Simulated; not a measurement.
# Lattice dynamics of CeS (Fm-3m)

Task: relax CeS (Fm-3m), then find its harmonic phonons.

Method: DFT LDA+U, scalar-relativistic, plane waves, PAW.

## 1. The structure

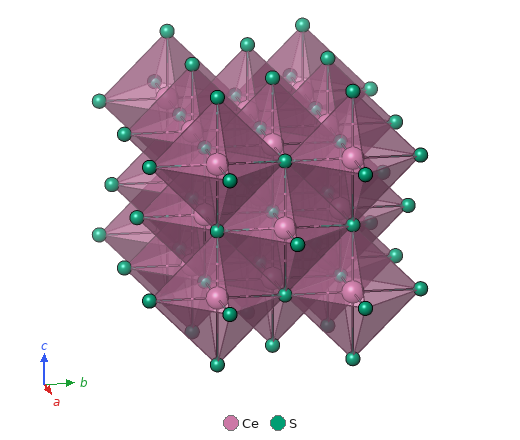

Start, viewed slightly off an axis; cerium pink, sulfur teal. 2×1×1 cells are drawn. This picture shows the conventional cell, with its axes. Some periodic images of atoms are drawn too.

As a file:

```cif
data_structure
_symmetry_space_group_name_H-M 'P 1'
_symmetry_Int_Tables_number 1
_cell_length_a 4.0857
_cell_length_b 4.0857
_cell_length_c 4.0857
_cell_angle_alpha 60.000
_cell_angle_beta 60.000
_cell_angle_gamma 60.000
_cell_volume 48.23
loop_
_atom_site_label
_atom_site_type_symbol
_atom_site_fract_x
_atom_site_fract_y
_atom_site_fract_z
_atom_site_occupancy
Ce1 Ce 0.00000 0.00000 0.00000 1
S2 S 0.50000 0.50000 0.50000 1
```

## 2. Coarse relaxation

A rough relaxation comes first, because large forces or stress need no tight tolerances yet.

Contents of input.yaml:

```yaml
crystal:
  lattice:
    - [0.0, 2.889, 2.889]
    - [2.889, 0.0, 2.889]
    - [2.889, 2.889, 0.0]
  atoms:
    - { symbol: Ce, position: [0.0, 0.0, 0.0] }
    - { symbol: S, position: [0.5, 0.5, 0.5] }
kpoints:
  mp_grid: { grid: [6, 6, 6] }
hamiltonian:
  xc: lda
  hubbard: { sites: [{ species: Ce, l: f, u_eff: 5.0 }] }
scf:
  occupations: { method: gaussian, width: 0.1 }
output:
  forces: true
  stress: true
  eigenvalues: true
relax:
  adjacent_minimum: "off"
  f_tol: 0.05
  max_steps: 80
  cell: { stress_tol: 0.5 }
```

Run with:

```bash
dft run input.yaml --threads 4 --pin off --max-ram 14336MiB --backend cpu --events-out ev --progress --plain --runs-dir out
```

Numbers of over 12 decimals in the logs are rounded to 6 here.

The program printed:

```text
The last accepted step is kept in <dir> (removed where the run ends without a failure and the disk answers)
Ce: projections on atomic orbitals take those of the free atom [Kr 4d10] 4f1 5s2 5p6 5d1 6s2, of charge +0.00 (hamiltonian.pseudopotentials.projection_atoms); the dataset's partial waves leave at most 1.4e-5 of an orbital's norm unspanned inside its sphere
[...]
Occupation matrices written to <dir>
--- Relaxed structure (4 steps of the walk, 4 accepted, 1 SCFs on fresh bases) ---
  F+E_penalty+E_count = -7268.99416290 eV   max|allowed force component| = 8.546e-31 eV/Å   (the final SCF, on the basis selected at the relaxed cell)
  cell:  # Å, volume = 42.6947 Å³
    - [0, 2.774052, 2.774052]
    - [2.774052, 0, 2.774052]
    - [2.774052, 2.774052, 0]
  atoms:
    - { symbol: Ce, position: [0, 0, 0] }
    - { symbol: S, position: [0.5, 0.5, 0.5] }
[key lines of the parts left out:]
SCF converged after 4 iterations
Free energy (F): -7268.994163 eV
Fermi energy:    14.178169 eV
P = ⅓ Tr σ = -0.0387 GPa (-0.387 kbar)
```

Run time: 2.4 s. Hardware: 4 threads of Arm Neoverse V2, shared host; peak memory 0.33 GiB.

This run has no spin polarisation, although Ce can carry a moment.

The steps of the relaxation:

| step | energy less that of the first step (eV) | largest force component (eV/Å) | pressure (GPa) | volume (Å³) |
| --- | --- | --- | --- | --- |
| 1 | 0.0000 | 0.0000 | -10.18 | 48.23 |
| 2 | -0.1868 | 0.0000 | 3.28 | 41.51 |
| 3 | -0.1976 | 0.0000 | -0.73 | 42.97 |
| 4 | -0.1983 | 0.0000 | -0.04 | 42.69 |
| 5* | -0.1977 | 0.0000 | -0.04 | 42.69 |

Relaxation steps marked * repeat the geometry before them on a plane-wave basis chosen anew for their cell, so energy and pressure can jump there.

Forces are held to the 48 operations that the run works with; a distortion that breaks them can't arise in this run.

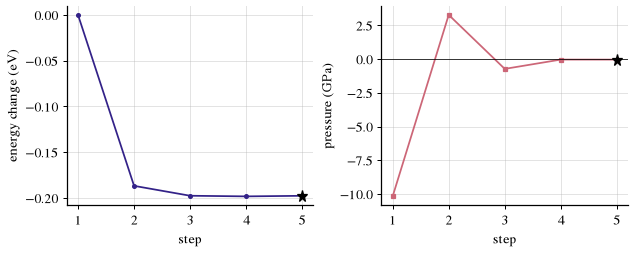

Energy and pressure along the relaxation. Stars mark steps on a basis chosen anew.

| conventional cell, symmetrised | before | after | change |
| --- | --- | --- | --- |
| a (Å) | 5.778 | 5.548 | -4.0 % |
| b (Å) | 5.778 | 5.548 | -4.0 % |
| c (Å) | 5.778 | 5.548 | -4.0 % |
| volume (Å³/atom) | 24.11 | 21.35 | -11.5 % |

Final coordinates:

```cif
data_structure
_symmetry_space_group_name_H-M 'P 1'
_symmetry_Int_Tables_number 1
_cell_length_a 3.9231
_cell_length_b 3.9231
_cell_length_c 3.9231
_cell_angle_alpha 60.000
_cell_angle_beta 60.000
_cell_angle_gamma 60.000
_cell_volume 42.69
loop_
_atom_site_label
_atom_site_type_symbol
_atom_site_fract_x
_atom_site_fract_y
_atom_site_fract_z
_atom_site_occupancy
Ce1 Ce 0.00000 0.00000 0.00000 1
S2 S 0.50000 0.50000 0.50000 1
```

Numbers from this step:

| Property | Result |
| --- | --- |
| pressure | -0.03866 GPa |
| volume per atom | 21.35 Å³ |
| gap on the k-mesh | 0 eV |

In this step the volume went from 24.11 to 21.35 Å³/atom.

## 3. Relaxation

Harmonic phonons are second derivatives at a point where the forces vanish, and they are wanted at zero stress, so atoms and cell are relaxed first.

input.yaml, the sections that differ from step 2:

```yaml
crystal:
  lattice:
    - [0.0, 2.7740516276, 2.7740516276]
    - [2.7740516276, 0.0, 2.7740516276]
    - [2.7740516276, 2.7740516276, 0.0]
  atoms:
    - { symbol: Ce, position: [0.0, 0.0, 0.0] }
    - { symbol: S, position: [0.5, 0.5, 0.5] }
kpoints:
  mp_grid: { grid: [14, 14, 14] }
output:
  forces: true
  stress: true
  eigenvalues: true
  write_density: true
  write_potential: true
  elf: true
  volumetric_format: npy
relax:
  adjacent_minimum: "off"
  f_tol: 0.005
  max_steps: 80
  cell: { stress_tol: 0.05 }
# hamiltonian, scf: as in step 2
```

The program printed:

```text
[...]
Crystal: 2 atoms, lattice volume = 42.695 Å³
Basis set: ecut = 420 eV, 869 PW (Γ)
Bands: 13, of which v1, the nominal top of the filled ones, is band 9 counted from 1 (8 counted from 0)
Symmetry: 48 space group operations
[...]
k-points: 104 of 2744
[...]
SCF iter   1: F=—  HF=-7272.834630 eV  |F-HF|=—  |Δ(HF+E_count)|=         —  Δρ=2.01e-1  dr2=9.72e0  ethr=3.10e-3  ⟨swp⟩=5.1  Hψ=7856  notcnv=0
[...]
SCF iter  14: F=-7269.022198 eV  HF=-7269.022198 eV  |F-HF|=2.11e-8  |Δ(HF+E_count)|=   2.66e-9  Δρ=8.19e-6  dr2=2.52e-8  ethr=5.56e-10  ⟨swp⟩=5.2  Hψ=6280  notcnv=0
SCF 1, on 13 bands, converged in 14 iterations: F = -7269.022198 eV; the run's SCF on all bands comes behind
[...]
Bands: 19, of which v1, the nominal top of the filled ones, is band 9 counted from 1 (8 counted from 0)
[...]
SCF iter   2: F=-7269.022198 eV  HF=-7269.022198 eV  |F-HF|=1.45e-8  |Δ(HF+E_count)|=   2.26e-8  Δρ=5.74e-6  dr2=1.45e-8  ethr=1.42e-10  ⟨swp⟩=11.1  Hψ=13386  notcnv=0
SCF 2 converged in 2 iterations: F = -7269.022198 eV  dr2 = 1.45e-8
relax step   1: F+E_penalty+E_count = -7269.02219770 eV  Δ(F+E_penalty+E_count) = +0.000e0 eV  max|allowed force component| = 1.841e-30 eV/Å  Δτ_max = 0.0000 Å  P = -0.399 GPa  Ω = 42.695 Å³  (16 SCF iters, dr2 threshold 1.00e-7 eV, accepted)
Crystal: 2 atoms, lattice volume = 42.304 Å³
[...]
SCF iter   5: F=-7269.021981 eV  HF=-7269.021981 eV  |F-HF|=9.50e-9  |Δ(HF+E_count)|=   1.08e-6  Δρ=6.60e-6  dr2=1.30e-8  ethr=1.11e-9  ⟨swp⟩=8.3  Hψ=13579  notcnv=0
SCF 3 converged in 5 iterations: F = -7269.021981 eV  dr2 = 1.30e-8
[...]
relax step   2: F+E_penalty+E_count = -7269.02198101 eV  Δ(F+E_penalty+E_count) = +2.167e-4 eV  max|allowed force component| = 7.560e-31 eV/Å  Δτ_max = 0.0000 Å  P = +0.632 GPa  Ω = 42.304 Å³  energy of the carried Pulay correction = +5.657e-5 eV  (5 SCF iters, dr2 threshold 2.00e-7 eV, rejected (line search))
Crystal: 2 atoms, lattice volume = 42.543 Å³
[...]
SCF iter   8: F=-7269.022411 eV  HF=-7269.022411 eV  |F-HF|=1.36e-11  |Δ(HF+E_count)|=  5.28e-11  Δρ=2.11e-7  dr2=1.85e-11  ethr=1.00e-12  ⟨swp⟩=6.8  Hψ=8063  notcnv=0
SCF 4 converged in 8 iterations: F = -7269.022411 eV  dr2 = 1.85e-11
relax step   3: F+E_penalty+E_count = -7269.02241080 eV  Δ(F+E_penalty+E_count) = -2.131e-4 eV  max|allowed force component| = 1.762e-29 eV/Å  Δτ_max = 0.0000 Å  P = -0.004 GPa  Ω = 42.543 Å³  energy of the carried Pulay correction = +2.194e-5 eV  (8 SCF iters, accepted)
[...]
SCF iter   5: F=-7269.022389 eV  HF=-7269.022389 eV  |F-HF|=9.09e-13  |Δ(HF+E_count)|=  7.28e-12  Δρ=5.60e-8  dr2=8.45e-13  ethr=1.00e-12  ⟨swp⟩=5.4  Hψ=8067  notcnv=0
SCF 5 converged in 5 iterations: F = -7269.022389 eV  dr2 = 8.45e-13
relax step   4: F+E_penalty+E_count = -7269.02238882 eV  Δ(F+E_penalty+E_count) = +2.198e-5 eV  max|allowed force component| = 1.374e-29 eV/Å  Δτ_max = 0.0000 Å  P = -0.004 GPa  Ω = 42.543 Å³  stress off target by 4.05e-3 GPa  SCF on the basis re-selected at this cell (its energy is not comparable with the rows above)  (5 SCF iters)
[...]
SCF converged after 5 iterations
Free energy (F): -7269.022389 eV
[...]
Internal energy: -7269.008587 eV  (E = F + TS)
E sigma→0 (E₀):  -7269.015488 eV
Entropy (-TS):   -0.013802 eV (-6.901 meV/atom)
Fermi energy:    14.238734 eV
[...]
--- Stress (GPa, compression-positive) ---
       -0.004051      -0.000000      -0.000000
       -0.000000      -0.004051      -0.000000
       -0.000000      -0.000000      -0.004051
  P = ⅓ Tr σ = -0.0041 GPa (-0.041 kbar)
--- Band table (eV; the first three rows and the last of 104) ---
  k-point 0: bands = [... 5 lower, 10.8308, 10.8308, 10.8308, 13.8289, 13.8289, 13.8289, 14.6358, 14.8538, ... 6 higher]
  k-point 1: bands = [... 5 lower, 10.6098, 10.6727, 10.6727, 13.7971, 13.9096, 13.9096, 14.6962, 14.7711, ... 6 higher]
  k-point 2: bands = [... 5 lower, 10.0651, 10.2953, 10.2953, 13.7725, 14.1220, 14.1220, 14.7184, 14.7184, ... 6 higher]
  k-point 103: bands = [... 5 lower, 9.0823, 10.2278, 10.2340, 13.7045, 14.2712, 14.5973, 14.7749, 14.8240, ... 6 higher]
Occupation matrices written to <dir>
--- Relaxed structure (3 steps of the walk, 2 accepted, 1 SCFs on fresh bases) ---
[...]
cell:  # Å, volume = 42.5429 Å³
    - [0, 2.770760, 2.770760]
    - [2.770760, 0, 2.770760]
    - [2.770760, 2.770760, 0]
  atoms:
    - { symbol: Ce, position: [0, 0, 0] }
    - { symbol: S, position: [0.500000, 0.500000, 0.500000] }
```

Elapsed: 8.1 s, on 4 threads; peak memory 0.47 GiB; 29 s of CPU time.

The steps of the relaxation:

| step | energy less that of the first step (eV) | largest force component (eV/Å) | pressure (GPa) | volume (Å³) |
| --- | --- | --- | --- | --- |
| 1 | 0.0000 | 0.0000 | -0.40 | 42.69 |
| 2 | 0.0002 | 0.0000 | 0.63 | 42.30 |
| 3 | -0.0002 | 0.0000 | 0.00 | 42.54 |
| 4* | -0.0002 | 0.0000 | 0.00 | 42.54 |

Relaxation steps marked * repeat the geometry before them on a plane-wave basis chosen anew for their cell, so energy and pressure can jump there. Relaxation step 2 was tried and not accepted.

Forces are held to the 48 operations that the run works with; a distortion that breaks them can't arise in this run.

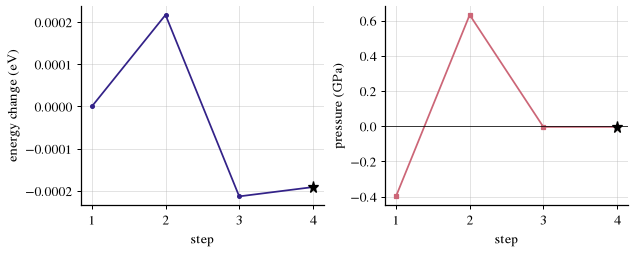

Energy and pressure along the relaxation. Stars mark steps on a basis chosen anew.

| conventional cell, symmetrised | before | after | change |
| --- | --- | --- | --- |
| a (Å) | 5.548 | 5.542 | -0.1 % |
| b (Å) | 5.548 | 5.542 | -0.1 % |
| c (Å) | 5.548 | 5.542 | -0.1 % |
| volume (Å³/atom) | 21.35 | 21.27 | -0.4 % |

Final coordinates:

```xyz
2
Lattice="0.0000 2.7708 2.7708 2.7708 0.0000 2.7708 2.7708 2.7708 0.0000" Properties=species:S:1:pos:R:3 pbc="T T T"
Ce    0.0000    0.0000    0.0000
S     2.7708    2.7708    2.7708
```

Numbers from this step:

```
pressure        : -0.004051 GPa
volume per atom : 21.27 Å³
```

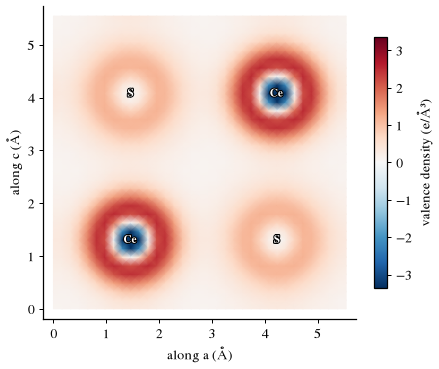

Valence density in the ac plane of the conventional cell at fractional y = 0.000, with atoms of Ce and S within 0.2 Å of it. It is the smooth field of the valence electrons, not physical close to the nuclei. The map starts off the cell's origin, so that atoms lie inside it.

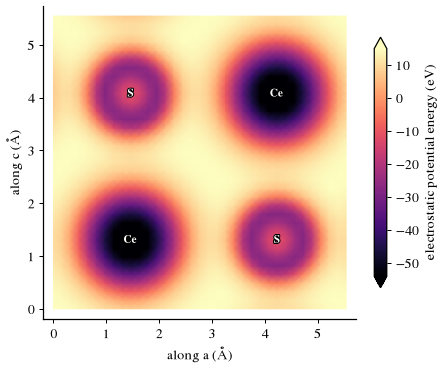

Electrostatic potential energy in the ac plane of the conventional cell at fractional y = 0.000, with atoms of Ce and S within 0.2 Å of it. With pseudopotentials it is smooth inside the atoms' cores, unlike the true potential. The map starts off the cell's origin, so that atoms lie inside it.

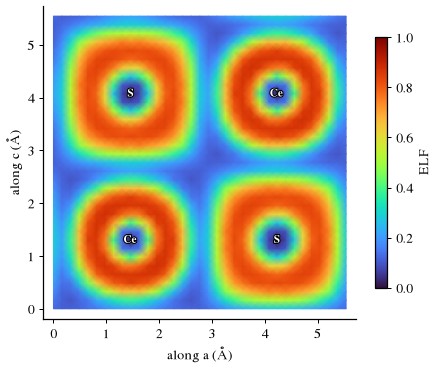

ELF in the ac plane of the conventional cell at fractional y = 0.000, with atoms of Ce and S within 0.2 Å of it. It is the smooth field of the valence electrons, not physical close to the nuclei. The map starts off the cell's origin, so that atoms lie inside it.

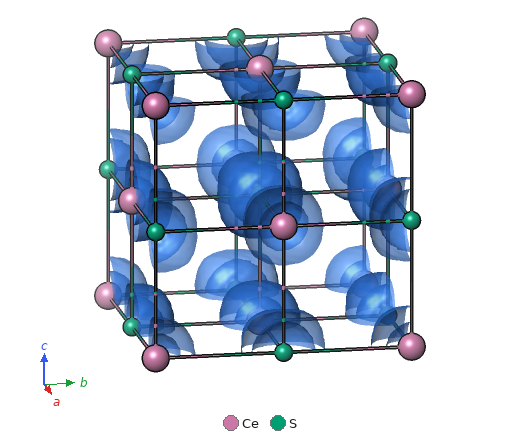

Surface of ELF = 0.8.

In this step the volume went from 21.35 to 21.27 Å³/atom.

## 4. Relaxing to small forces for the phonons

Phonons need a cell at rest on their own settings, so the relaxation is repeated with tight tolerances on forces and stress on the k mesh and occupations of the first response run.

Contents of input.yaml:

```yaml
crystal:
  lattice:
    - [0.0, 2.7707604163, 2.7707604163]
    - [2.7707604163, 0.0, 2.7707604163]
    - [2.7707604163, 2.7707604163, 0.0]
  atoms:
    - { symbol: Ce, position: [0.0, 0.0, 0.0] }
    - { symbol: S, position: [0.5, 0.5, 0.5] }
kpoints:
  mp_grid: { grid: [16, 16, 16] }
hamiltonian:
  xc: lda
  hubbard: { sites: [{ species: Ce, l: f, u_eff: 5.0 }] }
scf:
  occupations: { method: methfessel_paxton, width: 0.2 }
output:
  forces: true
  stress: true
  eigenvalues: true
relax:
  adjacent_minimum: "off"
  f_tol: 0.001
  max_steps: 60
  cell: { stress_tol: 0.01 }
```

The program printed:

```text
[...]
Crystal: 2 atoms, lattice volume = 42.543 Å³
Basis set: ecut = 420 eV, 869 PW (Γ)
Bands: 13, of which v1, the nominal top of the filled ones, is band 9 counted from 1 (8 counted from 0)
Symmetry: 48 space group operations
[...]
k-points: 145 of 4096
[...]
k-point 144: bands = [... 5 lower, 9.0391, 10.2631, 10.2631, 14.0688, 14.0688, 14.6065, 14.8047, 14.8047, ... 6 higher]
Occupation matrices written to <dir>
--- Relaxed structure (3 steps of the walk, 2 accepted, 1 SCFs on fresh bases) ---
[...]
cell:  # Å, volume = 42.4187 Å³
    - [0, 2.768062, 2.768062]
    - [2.768062, 0, 2.768062]
    - [2.768062, 2.768062, 0]
  atoms:
    - { symbol: Ce, position: [0, 0, 0] }
    - { symbol: S, position: [0.5, 0.5, 0.5] }
[key lines of the parts left out:]
SCF converged after 6 iterations
Free energy (F): -7269.009181 eV
Fermi energy:    14.292238 eV
P = ⅓ Tr σ = -0.0033 GPa (-0.033 kbar)
```

Elapsed: 11 s, on 4 threads; peak memory 0.51 GiB.

Little changed from the start: no atom moved by 0.005 Å and no cell edge by 0.1 %.

Numbers from this step:

```
pressure        : -0.003252 GPa
volume per atom : 21.21 Å³
```

The forces vanish by symmetry and the pressure is -0.003 GPa, within the tolerances set. The cell now holds 21.21 Å³/atom.

## 5. Modes at Γ

The zone centre comes first: it holds the modes that light can see, as far as symmetry allows. No field response is asked, since the mesh shows no gap.

input.yaml, the sections that differ from step 4:

```yaml
crystal:
  lattice:
    - [0.0, 2.7680615378, 2.7680615378]
    - [2.7680615378, 0.0, 2.7680615378]
    - [2.7680615378, 2.7680615378, 0.0]
  atoms:
    - { symbol: Ce, position: [0.0, 0.0, 0.0] }
    - { symbol: S, position: [0.5, 0.5, 0.5] }
scf:
  occupations: { method: methfessel_paxton, width: 0.2 }
  convergence: { dr2_threshold: 1.0e-10 }
output:
  eigenvalues: true
phonons:
  method: dfpt
# kpoints, hamiltonian: as in step 4
# relax: removed
```

The program printed:

```text
[...]
Crystal: 2 atoms, lattice volume = 42.419 Å³
Basis set: ecut = 420 eV, 869 PW (Γ), exchange–correlation on 54×54×54 points (8 copies of the dense FFT grid, shifted against one another)
Bands: 13, of which v1, the nominal top of the filled ones, is band 9 counted from 1 (8 counted from 0)
Symmetry: 48 space group operations
k-points: 349 of 4096 (irreducible under 8 space group operations, time reversal used)
[...]
SCF iter   1: F=—  HF=-7272.837458 eV  |F-HF|=—  |Δ(HF+E_count)|=         —  Δρ=2.01e-1  dr2=9.71e0  ethr=3.10e-3  ⟨swp⟩=4.9  Hψ=25312  notcnv=0
[...]
SCF iter  17: F=-7269.009189 eV  HF=-7269.009189 eV  |F-HF|=1.18e-11  |Δ(HF+E_count)|=   3.84e-8  S|Δr|=    0.00e0  Δρ=3.60e-7  dr2=3.21e-11  ethr=1.00e-12  ⟨swp⟩=1.7  Hψ=18402  notcnv=0
SCF 1, on 13 bands, converged in 17 iterations: F = -7269.009189 eV; the run's SCF on all bands comes behind
[...]
Bands: 19, of which v1, the nominal top of the filled ones, is band 9 counted from 1 (8 counted from 0)
[...]
SCF iter   1: F=—  HF=-7269.009180 eV  |F-HF|=—  |Δ(HF+E_count)|=         —  Δρ=5.94e-6  dr2=1.30e-8  ethr=1.88e-6  ⟨swp⟩=2.1  Hψ=112322  notcnv=0
automatic band count: the SCF goes on with 29 bands, as 19 were too few: they end inside the smearing window of the response
[...]
SCF iter   2: F=—  HF=-7269.009182 eV  |F-HF|=—  |Δ(HF+E_count)|=   1.57e-6  S|Δr|=    0.00e0  Δρ=7.54e-6  dr2=2.10e-8  ethr=7.25e-11  ⟨swp⟩=3.0  Hψ=16197  notcnv=0
[...]
SCF iter   6: F=-7269.009182 eV  HF=-7269.009182 eV  |F-HF|=1.82e-12  |Δ(HF+E_count)|=  5.46e-12  S|Δr|=    0.00e0  Δρ=7.20e-8  dr2=2.15e-12  ethr=1.00e-12  ⟨swp⟩=6.6  Hψ=32260  notcnv=0
SCF 2 converged in 6 iterations: F = -7269.009182 eV  dr2 = 2.15e-12
DFPT response loops at Γ: preconditioner auto → Kerker (q_TF=auto, 2.365 Å⁻¹) (partly filled bands, converged f_vac=0.004); β = 1.00, the filter's whole step (`scf.mixing.beta` (0.50) is not read by the response loops under this deck's `scf.mixing.preconditioner`; to damp them name `kerker` or `kerker_dos`, under which they read `scf.mixing.beta`, and type it under 1.00, their step now; both keys bind the ground state too); Broyden in place of MSR1
SCF converged after 23 iterations (17 of them on 13 bands)
[...]
Free energy (F): -7269.009182 eV
[...]
Internal energy: -7269.038150 eV  (E = F + TS)
E sigma→0 (E₀):  -7269.016424 eV
Entropy (-TS):   0.028968 eV (14.484 meV/atom)
Fermi energy:    14.292237 eV
[...]
--- Band table (eV; the first three rows and the last of 349) ---
  k-point 0: bands = [... 5 lower, 10.8702, 10.8702, 10.8702, 13.8666, 13.8666, 13.8666, 14.6193, 14.8914, ... 16 higher]
  k-point 1: bands = [... 5 lower, 10.6989, 10.7470, 10.7470, 13.8374, 13.9283, 13.9283, 14.6699, 14.8092, ... 16 higher]
  k-point 2: bands = [... 5 lower, 10.2593, 10.4389, 10.4389, 13.8019, 14.0951, 14.0951, 14.7448, 14.7448, ... 16 higher]
  k-point 348: bands = [... 5 lower, 9.0391, 10.2631, 10.2631, 14.0688, 14.0688, 14.6065, 14.8047, 14.8047, ... 16 higher]
Occupation matrices written to <dir>
--- Phonons (Γ-DFPT): 2 representative perturbations + reference, on 349 of 4096 k-points (Σ response iterations 20) ---
  k mesh reduced under 8 symmetry operations, with k and −k counted as one. Each operation leaves every solved perturbation unchanged. A smaller set is not considered because the run has a Hubbard term
  ASR residual: 3.544e-5 → 0.000e0 eV/Å²; symmetrization residual: 4.388e-9 eV/Å²
  ASR residual per site (eV/Å²): 3.54e-5 9.63e-6
  Γ frequencies (cm⁻¹): 0.00 0.00 0.00 296.96 296.96 296.96
  non-analytic LO–TO correction: not included (Born effective charges unavailable; polar crystals: no LO–TO splitting at Γ)
```

The job ended after 53 s (4 threads; peak memory 1.3 GiB).

In the SCF lines HF is the Harris–Foulkes energy and dr2 the Hartree energy of the density residual, in eV; the loop may stop once dr2 is under the threshold and the program's other checks hold. Hψ counts applications of the Hamiltonian.

This step gave:

```
sum-rule residual before enforcement                    : 3.54e-5 eV/Å²
point group                                             : m-3m
highest optical mode at the zone centre (no LO-TO term) : 297.0 cm⁻¹
lowest optical zone-centre mode                         : 297.0 cm⁻¹
```

Patterns of degenerate modes are one choice out of their space. Modes at Γ, with each element's share of the kinetic energy:

| mode | frequency (cm⁻¹) | symmetry | Ce % | S % |
| --- | --- | --- | --- | --- |
| 1 | 0.0 | acoustic | 81 | 19 |
| 2 | 0.0 | acoustic | 81 | 19 |
| 3 | 0.0 | acoustic | 81 | 19 |
| 4 | 297.0 | T1u | 19 | 81 |
| 5 | 297.0 | T1u | 19 | 81 |
| 6 | 297.0 | T1u | 19 | 81 |

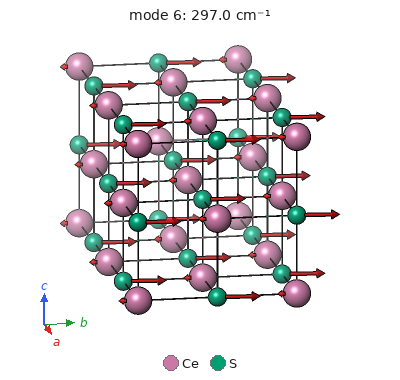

Displacement patterns of mode 6 at Γ; arrows are exaggerated. 2×1×1 conventional cells are drawn. Some periodic images of atoms are drawn too.

Before it was imposed, the acoustic sum rule was missed by 3.5e-5 eV/Å². Small misses are needed for a sound result but don't prove that mesh and cutoff are converged. The lowest optical mode is real, 297 cm⁻¹.

(Continued in part 2 of 2.)

[Logs are printed without paths, hosts, clocks, repeated set-up lines and the standing remarks that a program may print on its own settings, such as how far it seeks lower states.]

[Hosts, paths, dates, database ids (printed as entryN), source tags and the programs' standing remarks are cut or masked in the printed files.]
